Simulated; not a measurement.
**Charge state +3 of Al_i (6-fold void) in AlGaN2 (P3m1)**

One charge state (+3) of a self-interstitial in AlGaN2 (P3m1), run in a cell of 72 host atoms with 1 Al put in.

Program: an electronic-structure code. Level of theory: plane-wave PAW DFT, PBEsol and r2SCAN; relaxation and single points of a defect supercell at fixed charge in a uniform background. Results are calculated unless marked as measured.

### 1. Set-up

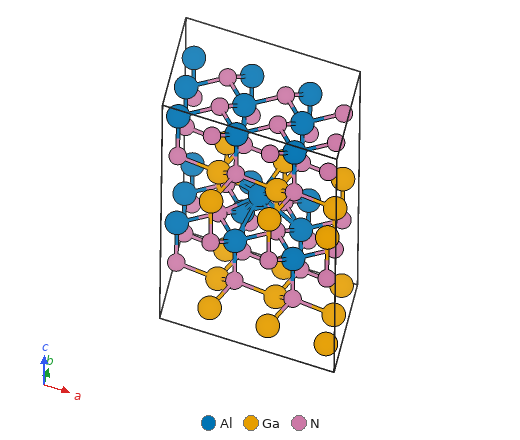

Start, viewed slightly off an axis; aluminium blue, gallium orange, nitrogen pink. Bonds to atoms that aren't drawn are left out.

The cell holds 73 atoms: 19 Al, 18 Ga and 36 N. Its edges and angles: a = 9.440 Å, b = 9.440 Å, c = 10.193 Å, α = 90.0°, β = 90.0°, γ = 120.0°. It derives from AlGaN2 (space group P3m1). Nearest the centre at fractional (0.111, 0.222, 0.152): Al73 at 0.00 Å, N51 at 2.06 Å, N3 at 2.06 Å, N11 at 2.06 Å, Ga50 at 2.07 Å, Ga2 at 2.07 Å, Ga10 at 2.07 Å, Al5 at 2.39 Å. The cell carries charge +3.

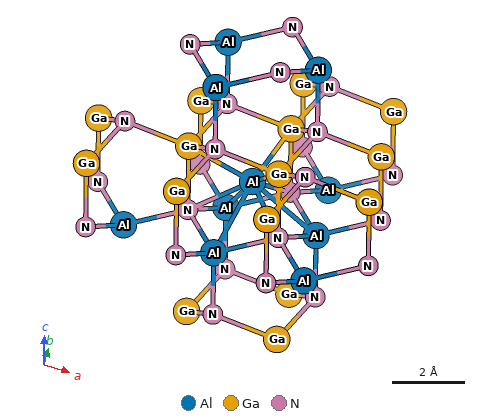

The atoms within 5 Å of the centre.

Structure file:

```xyz
73
Lattice="9.4401 0.0000 0.0000 -4.7200 8.1753 0.0000 0.0000 0.0000 10.1926" Properties=species:S:1:pos:R:3 pbc="T T T"
Al    0.0000    0.0000    5.0939
Ga    1.5733    0.9084    2.5339
N     1.5733    0.9084    0.5736
N     0.0000    0.0000    3.1959
Al    0.0000    0.0000   10.1902
Ga    1.5733    0.9084    7.6302
N     1.5733    0.9084    5.6700
N     0.0000    0.0000    8.2923
Al   -1.5733    2.7251    5.0939
Ga    0.0000    3.6335    2.5339
N     0.0000    3.6335    0.5736
N    -1.5733    2.7251    3.1959
Al   -1.5733    2.7251   10.1902
Ga    0.0000    3.6335    7.6302
N     0.0000    3.6335    5.6700
N    -1.5733    2.7251    8.2923
Al   -3.1467    5.4502    5.0939
Ga   -1.5733    6.3586    2.5339
N    -1.5733    6.3586    0.5736
N    -3.1467    5.4502    3.1959
Al   -3.1467    5.4502   10.1902
Ga   -1.5733    6.3586    7.6302
N    -1.5733    6.3586    5.6700
N    -3.1467    5.4502    8.2923
Al    3.1467    0.0000    5.0939
Ga    4.7200    0.9084    2.5339
N     4.7200    0.9084    0.5736
N     3.1467    0.0000    3.1959
Al    3.1467    0.0000   10.1902
Ga    4.7200    0.9084    7.6302
N     4.7200    0.9084    5.6700
N     3.1467    0.0000    8.2923
Al    1.5733    2.7251    5.0939
Ga    3.1467    3.6335    2.5339
N     3.1467    3.6335    0.5736
N     1.5733    2.7251    3.1959
Al    1.5733    2.7251   10.1902
Ga    3.1467    3.6335    7.6302
N     3.1467    3.6335    5.6700
N     1.5733    2.7251    8.2923
Al    0.0000    5.4502    5.0939
Ga    1.5733    6.3586    2.5339
N     1.5733    6.3586    0.5736
N     0.0000    5.4502    3.1959
Al    0.0000    5.4502   10.1902
Ga    1.5733    6.3586    7.6302
N     1.5733    6.3586    5.6700
N     0.0000    5.4502    8.2923
Al    6.2934    0.0000    5.0939
Ga    7.8667    0.9084    2.5339
N     7.8667    0.9084    0.5736
N     6.2934    0.0000    3.1959
Al    6.2934    0.0000   10.1902
Ga    7.8667    0.9084    7.6302
N     7.8667    0.9084    5.6700
N     6.2934    0.0000    8.2923
Al    4.7200    2.7251    5.0939
Ga    6.2934    3.6335    2.5339
N     6.2934    3.6335    0.5736
N     4.7200    2.7251    3.1959
Al    4.7200    2.7251   10.1902
Ga    6.2934    3.6335    7.6302
N     6.2934    3.6335    5.6700
N     4.7200    2.7251    8.2923
Al    3.1467    5.4502    5.0939
Ga    4.7200    6.3586    2.5339
N     4.7200    6.3586    0.5736
N     3.1467    5.4502    3.1959
Al    3.1467    5.4502   10.1902
Ga    4.7200    6.3586    7.6302
N     4.7200    6.3586    5.6700
N     3.1467    5.4502    8.2923
Al    0.0000    1.8167    1.5518
```

Screening for the image-charge correction: ε∞ = (5.11, 5.11, 5.28), ε0 = (9.11, 9.11, 10.27), from a response run on this crystal (DFPT, PBEsol) at that run's own cell.

The cell's shortest repeat is 9.4 Å.

### 2. Geometry, PBEsol

Each atom starts 0.05 Å or so off its site in a random direction: a symmetric start keeps its symmetry, and would miss off-centre moves and Jahn–Teller distortions. Forces are taken at one point at (¼, ¼, ¼). The cell holds 3 electrons fewer than the neutral one, with a uniform background that keeps it neutral on the whole.

Contents of qp3.relax/input.yaml:

```yaml
crystal:
  lattice:
    - [3.14668549, 0.0, 0.0]
    - [-1.57334275, 2.72510957, 0.0]
    - [0.0, 0.0, 5.09631801]
  atoms:
    - { symbol: Al, position: [0.0, 0.0, 0.99952902] }
    - { symbol: Ga, position: [0.66666667, 0.33333333, 0.4972043] }
    - { symbol: "N", position: [0.66666667, 0.33333333, 0.11255905] }
    - { symbol: "N", position: [0.0, 0.0, 0.62710764] }
  supercell: [3, 3, 2]
  defects:
    - { interstitial: { symbol: Al, position: [0.111111, 0.222222, 0.152244] } }
total_charge: 3
basis:
  ecutwfc: 420
  xc_grid: 2
hamiltonian:
  xc: pbesol
kpoints:
  mp_grid: { grid: [1, 1, 1], shift: [0.25, 0.25, 0.25] }
scf:
  occupations: { method: fixed }
  max_iter: 60
output:
  forces: true
  charged_corrections: { epsilon: [5.11, 5.11, 5.28], static_epsilon: [9.11, 9.11, 10.27] }
relax:
  f_tol: 0.02
  max_steps: 80
  random_displacement: { amplitude: 0.05, seed: 90 }
checkpoint:
  write: "../qp3.relax.run"
  compress: false
  write_wavefunctions: true
  write_every: 100000
```

Started as:

```
> dft run input.yaml --threads 4 --pin off --max-ram 7536MiB --backend cpu --events-out ev --progress --plain --runs-dir out
```

Numbers of over 12 decimals in the logs are rounded to 6 here.

Log:

```text
[... repeated set-up lines and file paths are left out, and long positions are rounded to six places ...]
Engine: dft, aarch64-unknown-linux-gnu
Pseudopotentials: kind: paw
Pseudopotential: Al, paw, valence charge 3, recommended cutoff 420 eV (normal), Al.paw
Pseudopotential: Ga, paw, valence charge 13, recommended cutoff 420 eV (normal), Ga.paw
Pseudopotential: N, paw, valence charge 5, recommended cutoff 420 eV (normal), N.paw
Functional definition: PBEsol
  exchange = pbesol_x
  correlation = pbesol_c
Crystal: 73 atoms, lattice volume = 786.622 Å³
Basis set: ecut = 420 eV, 15335 PW (Γ), exchange–correlation on 128×128×144 points (8 copies of the dense FFT grid, shifted against one another)
Bands: 307, of which v1, the nominal top of the filled ones, is band 234 counted from 1 (233 counted from 0)
Symmetry: 1 space group operations
k-points: 1
Non-local potential: Al, projectors of the file, l = 0: 2, l = 1: 2, l = 2: 1
Non-local potential: Ga, projectors of the file, l = 0: 2, l = 1: 2, l = 2: 3, l = 3: 1
Non-local potential: N, projectors of the file, l = 0: 2, l = 1: 2, l = 2: 1
PAW form: soft (Blöchl's): semilocal exchange-correlation on the pseudo side does not see the compensation charge
PAW frozen core: Al, regenerated for the run's functional, and the local potential with it (the file was generated under x = pbe(κ = 0.804, μ = 0.219515), c = pbe(β = 0.066725))
PAW frozen core: Ga, regenerated for the run's functional, and the local potential with it (the file was generated under x = pbe(κ = 0.804, μ = 0.219515), c = pbe(β = 0.066725))
PAW frozen core: N, regenerated for the run's functional, and the local potential with it (the file was generated under x = pbe(κ = 0.804, μ = 0.219515), c = pbe(β = 0.066725))
PAW one-centre angular grid: Al, 110 points (default); XC on 64 Gauss nodes
PAW one-centre angular grid: Ga, 590 points (default); XC on 64 Gauss nodes
PAW one-centre angular grid: N, 110 points (default); XC on 64 Gauss nodes
Initial density: superposition of atomic densities (neutral atoms scaled as one to the charged cell's electrons: chi_scale 0, normalization atom), corrected by the library's trained network
Initial wavefunctions: pseudopotential atomic-orbital guess
Functional: x = pbesol(κ = 0.804, μ = 0.123457), c = pbesol(β = 0.046)
SCF iter   1: F=—  HF=-91065.690987 eV  |F-HF|=—  |Δ(HF+E_count)|=         —  Δρ=2.12e-2  dr2=5.16e0  ethr=1.77e-3  ⟨swp⟩=5.0  Hψ=1017  notcnv=0  defer=71
preconditioner: auto → Resta (q_TF=auto, 2.502 Å⁻¹)  ε∞=4.2  [insulator: Δε(μ)=2.824 eV  Ē_g=15.952 eV  n_scr=212 (ndim 8)  ℏωp=28.6 eV  f_vac=0.000  ε∞_Penn≈4.2]
SCF iter   2: F=—  HF=-91064.182923 eV  |F-HF|=—  |Δ(HF+E_count)|=    1.51e0  Δρ=6.71e-3  dr2=8.07e-1  ethr=1.10e-3  ⟨swp⟩=3.0  Hψ=505  notcnv=0  defer=71
SCF iter   3: F=—  HF=-91063.865254 eV  |F-HF|=—  |Δ(HF+E_count)|=   3.18e-1  Δρ=3.64e-3  dr2=1.63e-1  ethr=1.72e-4  ⟨swp⟩=3.0  Hψ=474  notcnv=0  defer=71
SCF iter   4: F=—  HF=-91063.814239 eV  |F-HF|=—  |Δ(HF+E_count)|=   5.10e-2  Δρ=1.39e-3  dr2=1.66e-2  ethr=3.48e-5  ⟨swp⟩=3.0  Hψ=547  notcnv=0  defer=71
SCF iter   5: F=—  HF=-91063.814997 eV  |F-HF|=—  |Δ(HF+E_count)|=   7.58e-4  Δρ=6.38e-4  dr2=3.04e-3  ethr=3.54e-6  ⟨swp⟩=2.0  Hψ=474  notcnv=0  defer=71
SCF iter   6: F=—  HF=-91063.813910 eV  |F-HF|=—  |Δ(HF+E_count)|=   1.09e-3  Δρ=1.66e-4  dr2=2.94e-4  ethr=6.50e-7  ⟨swp⟩=2.0  Hψ=474  notcnv=0  defer=71
SCF iter   7: F=—  HF=-91063.813860 eV  |F-HF|=—  |Δ(HF+E_count)|=   4.92e-5  Δρ=7.03e-5  dr2=4.41e-5  ethr=6.28e-8  ⟨swp⟩=2.0  Hψ=470  notcnv=0  defer=71
SCF iter   8: F=—  HF=-91063.813857 eV  |F-HF|=—  |Δ(HF+E_count)|=   3.04e-6  Δρ=3.53e-5  dr2=1.01e-5  ethr=2.14e-9  ⟨swp⟩=4.0  Hψ=1010  notcnv=0
SCF iter   9: F=-91063.813856 eV  HF=-91063.813858 eV  |F-HF|=1.69e-6  |Δ(HF+E_count)|=   2.93e-7  Δρ=1.56e-5  dr2=2.18e-6  ethr=2.14e-9  ⟨swp⟩=4.0  Hψ=780  notcnv=0
SCF 1 converged in 9 iterations: F = -91063.813856 eV  dr2 = 2.18e-6
  greatest PAW one-centre occupation: 0.996 electrons in one spin orbital (limit 2), on the Ga atom at site 9 (counted from 0), in its partial waves of l = 2
relax step   1: F+E_penalty+E_count = -91063.81385606 eV  Δ(F+E_penalty+E_count) = +0.000e0 eV  max|allowed force component| = 7.398e0 eV/Å  Δτ_max = 0.0000 Å  (9 SCF iters, dr2 threshold 1.00e-5 eV, accepted)
[... the SCF cycles and remarks between the steps are left out from here to the last step ...]
relax step   2: F+E_penalty+E_count = -91069.81605453 eV  Δ(F+E_penalty+E_count) = -6.002e0 eV  max|allowed force component| = 2.496e0 eV/Å  Δτ_max = 0.1954 Å  (7 SCF iters, dr2 threshold 1.00e-4 eV, accepted)
relax step   3: F+E_penalty+E_count = -91070.88002142 eV  Δ(F+E_penalty+E_count) = -1.064e0 eV  max|allowed force component| = 1.220e0 eV/Å  Δτ_max = 0.2000 Å  (7 SCF iters, dr2 threshold 1.00e-4 eV, accepted)
relax step   4: F+E_penalty+E_count = -91071.05698383 eV  Δ(F+E_penalty+E_count) = -1.770e-1 eV  max|allowed force component| = 3.172e-1 eV/Å  Δτ_max = 0.1095 Å  (6 SCF iters, dr2 threshold 1.00e-4 eV, accepted)
relax step   5: F+E_penalty+E_count = -91071.01125349 eV  Δ(F+E_penalty+E_count) = +4.573e-2 eV  max|allowed force component| = 3.101e-1 eV/Å  Δτ_max = 0.0718 Å  (6 SCF iters, dr2 threshold 6.80e-6 eV, rejected (line search))
relax step   6: F+E_penalty+E_count = -91071.06842515 eV  Δ(F+E_penalty+E_count) = -1.144e-2 eV  max|allowed force component| = 2.213e-1 eV/Å  Δτ_max = 0.0359 Å  (8 SCF iters, accepted)
relax step   7: F+E_penalty+E_count = -91071.07733139 eV  Δ(F+E_penalty+E_count) = -8.906e-3 eV  max|allowed force component| = 2.793e-2 eV/Å  Δτ_max = 0.0295 Å  (6 SCF iters, dr2 threshold 3.31e-6 eV, accepted)
SCF iter   1: F=—  HF=-91071.077843 eV  |F-HF|=—  |Δ(HF+E_count)|=         —  Δρ=3.86e-4  dr2=5.21e-4  ethr=7.53e-7  ⟨swp⟩=5.0  Hψ=616  notcnv=0  defer=71
SCF iter   2: F=—  HF=-91071.077687 eV  |F-HF|=—  |Δ(HF+E_count)|=   1.56e-4  Δρ=1.81e-4  dr2=1.10e-4  ethr=1.11e-7  ⟨swp⟩=3.0  Hψ=566  notcnv=0  defer=69
SCF iter   3: F=—  HF=-91071.077672 eV  |F-HF|=—  |Δ(HF+E_count)|=   1.49e-5  Δρ=4.10e-5  dr2=1.11e-5  ethr=2.35e-8  ⟨swp⟩=2.0  Hψ=470  notcnv=0  defer=69
SCF iter   4: F=—  HF=-91071.077772 eV  |F-HF|=—  |Δ(HF+E_count)|=   1.00e-4  Δρ=1.21e-5  dr2=1.41e-6  ethr=2.37e-9  ⟨swp⟩=2.0  Hψ=472  notcnv=0  defer=69
SCF iter   5: F=—  HF=-91071.077772 eV  |F-HF|=—  |Δ(HF+E_count)|=   6.52e-8  Δρ=6.26e-6  dr2=3.18e-7  ethr=3.01e-10  ⟨swp⟩=2.0  Hψ=472  notcnv=0  defer=69
SCF iter   6: F=-91071.077772 eV  HF=-91071.077772 eV  |F-HF|=5.11e-9  |Δ(HF+E_count)|=   1.31e-7  Δρ=1.43e-6  dr2=1.93e-8  ethr=2.14e-11  ⟨swp⟩=4.0  Hψ=1011  notcnv=0
SCF 8 converged in 6 iterations: F = -91071.077772 eV  dr2 = 1.93e-8
relax step   8: F+E_penalty+E_count = -91071.07777189 eV  Δ(F+E_penalty+E_count) = -4.405e-4 eV  max|allowed force component| = 8.258e-3 eV/Å  Δτ_max = 0.0034 Å  (6 SCF iters, accepted)
NSCF: frozen V_eff on 1 k-points
the band table was solved once a step of the walk had ended and its energy, with any forces and stress, was formed, with the checks that follow a solve (1352 applications of the Hamiltonian). They found nothing against the state; [...]
SCF converged after 6 iterations
Free energy (F): -91071.077772 eV
Harris-Foulkes:  -91071.077772 eV  (|F-HF|=5.11e-9)
Internal energy: -91071.077772 eV  (E = F + TS)
E sigma→0 (E₀):  -91071.077772 eV
Fermi energy:    8.404705 eV
--- Per-component energies (eV) ---
  E_band       = 53.028274
  E_kinetic    = 7286.928491
  E_local      = -46065.300330  (includes V_loc(G=0)·N_el)
  E_nonlocal   = 9562.735498
  E_hartree    = 20947.299233
  E_xc         = -4127.743839
  E_vxc        = -4344.018937  (∫ρ·V_xc dr)
  E_paw        = -48214.815194  (= ΣΔE_a)
  E_vpaw       = -8281.919402  (= ΣTr[D̂ρ^β])
  E_aug_tail   = 0.002011  (compensation charges beyond the density's cutoff)
  E_ewald      = -30477.092442
  E_core_change = 16.908800  (= ΣΔE_core)
  E_smearing   = -0.000000  (= −TS)
  E_closure    = -0.000000  (closes the sum)
  E_deformation_potential = 53.799521  (in the stress; not in F)
  Σ components = -91071.077772   (vs F -91071.077772, Δ=0.00e0)
--- Forces (eV/Å), atoms counted from 1 ---
  atom   1  Al     0.00058694    -0.00262188    -0.00257725
  atom   2  Ga    -0.00370228     0.00245694     0.00162071
  atom   3  N     -0.00479336     0.00304014    -0.00044011
  [... 1 atom left out ...]
  atom   5  Al     0.00090594    -0.00696812    -0.00163935
  [... 4 atoms left out ...]
  atom  10  Ga    -0.00065805    -0.00364776     0.00245489
  atom  11  N     -0.00009859    -0.00825764     0.00078447
  [... 1 atom left out ...]
  atom  13  Al    -0.00315173     0.00230829    -0.00132487
  [... 23 atoms left out ...]
  atom  37  Al     0.00515776     0.00281865    -0.00145606
  [... 12 atoms left out ...]
  atom  50  Ga     0.00331911     0.00173788     0.00278913
  atom  51  N      0.00595813     0.00359761     0.00087667
  [... 21 atoms left out ...]
  atom  73  Al    -0.00198706     0.00220456     0.00763658
  max |Σ_I F_I| component: 1.72e-4 eV/Å
--- Charged-cell corrections in eV (Makov–Payne, q = +3.000 e, ε = [9.110, 9.110, 10.270]) ---
  F (periodic)     = -91071.077772  (uncorrected; the corrections below are reported, never added to it)
  E_corr1          = +2.112095  (monopole, q²α_M/2ε̄L, of the cell on which ε is isotropic)
  F Makov-Payne    = -91068.965677  (F + E_corr1; no measured alignment; for a localised charge, not one spread in a band: unchecked)
  no potential alignment in this run, which stands beside a crystal: run the host's input off dft write-host-input, and read the two finished runs by dft place-levels (neither reads a slab, a wire or a sheet, whose cell leaves a vacuum)
--- Band table (eV) ---
  k-point 0: bands = ["-7.3211", "-7.0397", "-6.8307", "-6.7111", [... 299 left out ...] "17.7902", "17.8304", "17.9020", "17.9799"]
--- Relaxed structure (8 steps of the walk, 7 accepted, 0 SCFs on fresh bases) ---
  F+E_penalty+E_count = -91071.07777189 eV   max|allowed force component| = 8.258e-3 eV/Å
  atoms:
    - { symbol: Al, position: [0.000110, -0.000259, 0.501039] }
    - { symbol: Ga, position: [0.234524, 0.099671, 0.271069] }
    - { symbol: N, position: [0.216476, 0.117749, 0.061745] }
    [... 1 atom left out ...]
    - { symbol: Al, position: [-0.007563, -0.015643, 0.986487] }
    [... 4 atoms left out ...]
    - { symbol: Ga, position: [0.234087, 0.468804, 0.270539] }
    - { symbol: N, position: [0.216179, 0.431291, 0.061897] }
    [... 1 atom left out ...]
    - { symbol: Al, position: [-0.007213, 0.341374, 0.986794] }
    [... 23 atoms left out ...]
    - { symbol: Al, position: [0.349842, 0.341756, 0.986503] }
    [... 12 atoms left out ...]
    - { symbol: Ga, position: [0.865334, 0.100059, 0.270537] }
    - { symbol: N, position: [0.902896, 0.117978, 0.061858] }
    [... 21 atoms left out ...]
    - { symbol: Al, position: [0.112056, 0.222085, 0.146089] }
```

It took 1.7 min on 4 threads of Arm Neoverse V1, shared host; peak memory 1.6 GiB.

Relaxation path:

```csv
step,energy less that of the first step (eV),largest force component (eV/Å)
1,0.0000,7.3980
2,-6.0022,2.4959
3,-7.0662,1.2198
4,-7.2431,0.3172
5,-7.1974,0.3101
6,-7.2546,0.2213
7,-7.2635,0.0279
8,-7.2639,0.0083
```

Relaxation step 5 was tried and not accepted.

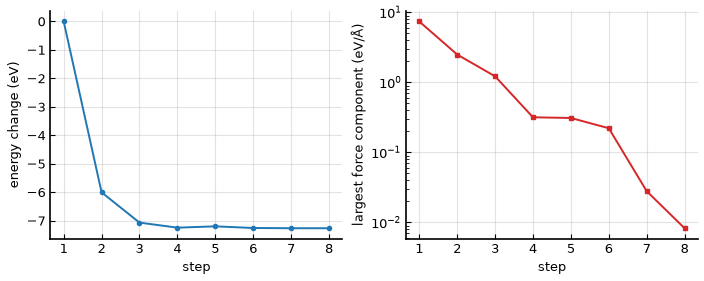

Energy and largest force along the relaxation.

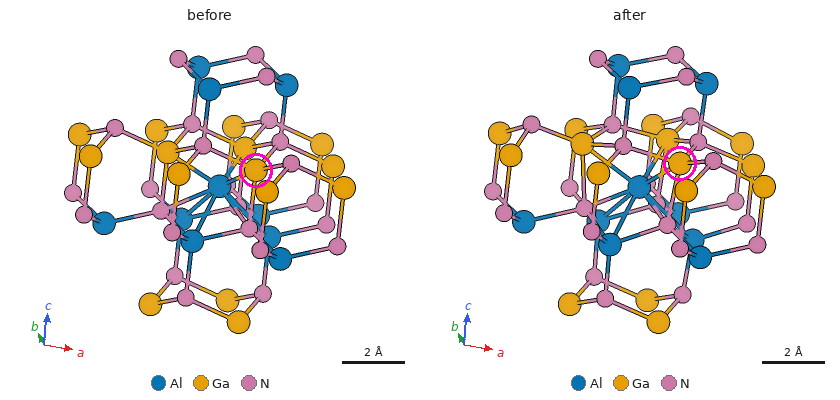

Before and after: the atoms that start within 5 Å of the centre. Ga2, which moves most, is ringed if it is among them.

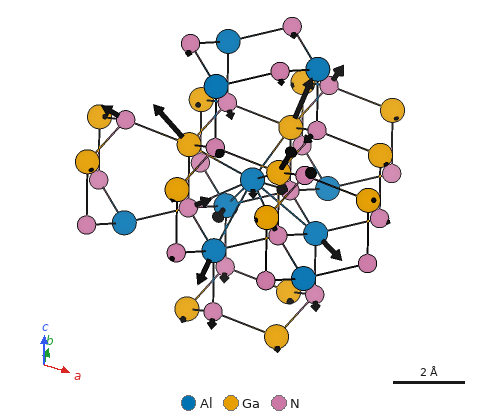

Displacements in the relaxation from the typed sites near the centre, exaggerated, the mean shift taken out; the longest in the cell stands for 0.30 Å.

The atoms that moved most (Å, from the sites as typed, ahead of the random displacement, the mean shift of all atoms taken out):

```csv
atom,dx,dy,dz,length
Ga2,0.168,-0.097,0.227,0.298
Ga50,-0.173,-0.094,0.221,0.296
Ga10,-0.005,0.196,0.221,0.296
Al37,0.114,0.066,-0.137,0.190
Al5,0.000,-0.131,-0.137,0.190
Al13,-0.108,0.063,-0.134,0.184
N52,-0.102,-0.060,0.066,0.135
N44,0.000,0.118,0.066,0.135
```

The largest force component ends at 0.0083 eV/Å, within the tolerance of 0.02 eV/Å. The energy fell by 7.26 eV, counted from the randomly displaced start.

Neighbours of Al73 at the end:

```csv
atom,distance (Å)
N3,1.911
N51,1.913
N11,1.914
Ga2,2.373
Ga10,2.383
Ga50,2.383
N4,2.411
N36,2.411
N12,2.432
```

(Continued in part 2 of 2.)

[Logs are printed without paths, hosts, clocks, repeated set-up lines and the standing remarks that a program may print on its own settings, such as how far it seeks lower states.]

[Hosts, paths, dates, database ids (printed as entryN), source tags and the programs' standing remarks are cut or masked in the printed files.]

[A defect's name tells the site on which it was built; relaxed atoms can leave that site.]

[For some hosts the program warned that the k-mesh of the response run may be too coarse for force constants and the static dielectric constant; such warnings are not shown here.]
